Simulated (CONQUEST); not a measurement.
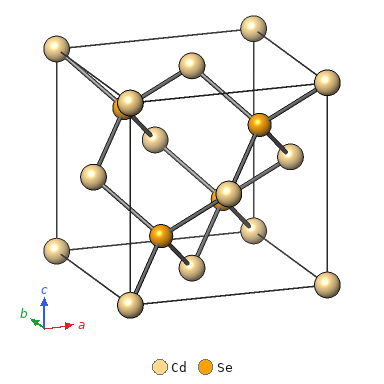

System: CdSe, space group F-43m (No. 216). The picture shows the conventional cell.

Starting cell:
```cif
data_structure
_symmetry_space_group_name_H-M 'P 1'
_symmetry_Int_Tables_number 1
_cell_length_a 4.3420
_cell_length_b 4.3420
_cell_length_c 6.1405
_cell_angle_alpha 90.000
_cell_angle_beta 90.000
_cell_angle_gamma 90.000
_cell_volume 115.77
loop_
_atom_site_label
_atom_site_type_symbol
_atom_site_fract_x
_atom_site_fract_y
_atom_site_fract_z
_atom_site_occupancy
Cd1 Cd 0.00000 0.00000 0.00000 1
Cd2 Cd 0.50000 0.50000 0.50000 1
Se1 Se 0.00000 0.50000 0.75000 1
Se2 Se 0.50000 0.00000 0.25000 1
```

How it was computed, with CONQUEST 1.3: DFT in numerical atomic orbitals with pseudopotentials, no spin polarisation; energies at scaled volumes of the given cell, shape and fractions fixed, counted from the fit's minimum, third-order Birch-Murnaghan fit. Level: PBE.

k mesh 6×6×5; occupations Fermi–Dirac; smearing width 0.05 eV; potentials PseudoDojo NC PBE; program settings basis DZP, grid points 48,48,60.

What does the calculation give for the energy and pressure against volume? The volume takes the values 27.21, 27.78, 28.36, 28.94, 29.52, 30.10, 30.68 Å³/atom.

A third-order Birch–Murnaghan fit gives V0 = 30.17 Å³/atom, B0 = 44.7 GPa and B′ = 4.7. The energy is 49.27 meV/atom at volume 27.21 Å³/atom and 1.15 meV/atom at 30.68 Å³/atom; the lowest computed point is at volume 30.10 Å³/atom (0.05 meV/atom), in a single well. The pressure falls from 5.88 GPa at volume 27.21 Å³/atom to −0.72 GPa at 30.68 Å³/atom, and changes sign near 30.18 Å³/atom.

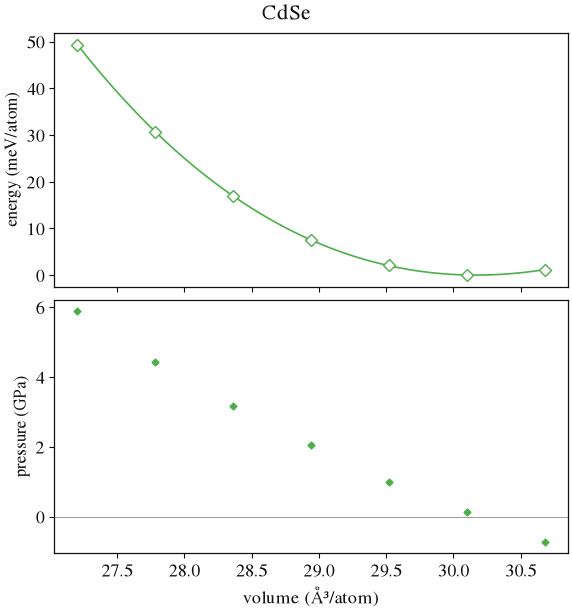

Run time: the PBE equation of state behind this needed 3.6 min on one thread of Intel Xeon 6975P-C (Granite Rapids). The host was shared with other jobs.
